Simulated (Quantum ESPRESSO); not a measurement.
# KCl: electron bands

Sylvite (KCl), cubic, space group Fm3̄m (No. 225), with a = 6.293 Å. The plot shows bands taken from a PBE calculation by Quantum ESPRESSO (a plane-wave cutoff of 898 eV). Dots are the computed points. Zero is the top of the valence band.

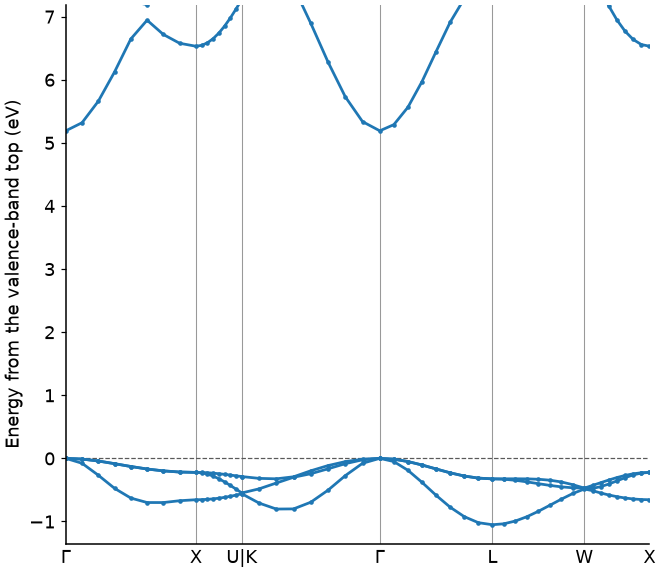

## Exercises

1. Where on the path does the valence band peak?
2. Where is the bottom of the conduction band?
3. Is the gap on this path direct, and how large is it?

## Answers

1. At Γ.
2. At Γ.
3. Direct, 5.19 eV.

Gaps from PBE tend to fall short of measured ones, often by a third or more.

Measured cost of this study's runs, whether or not they are used above (Quantum ESPRESSO's pw.x, PBE, KCl, 2 atoms, cutoff 66 Ry), all on 4 MPI ranks of Arm Neoverse V1, shared host:

| run | k-mesh | wall time |
| --- | --- | --- |
| SCF | 6×6×6 | 5.6 s |
| bands at fixed density | – | 7 s |

Each time is that of one step. Some steps read the files of earlier runs, which need not all be listed here.

[This study's Quantum ESPRESSO runs used version 7.5.]
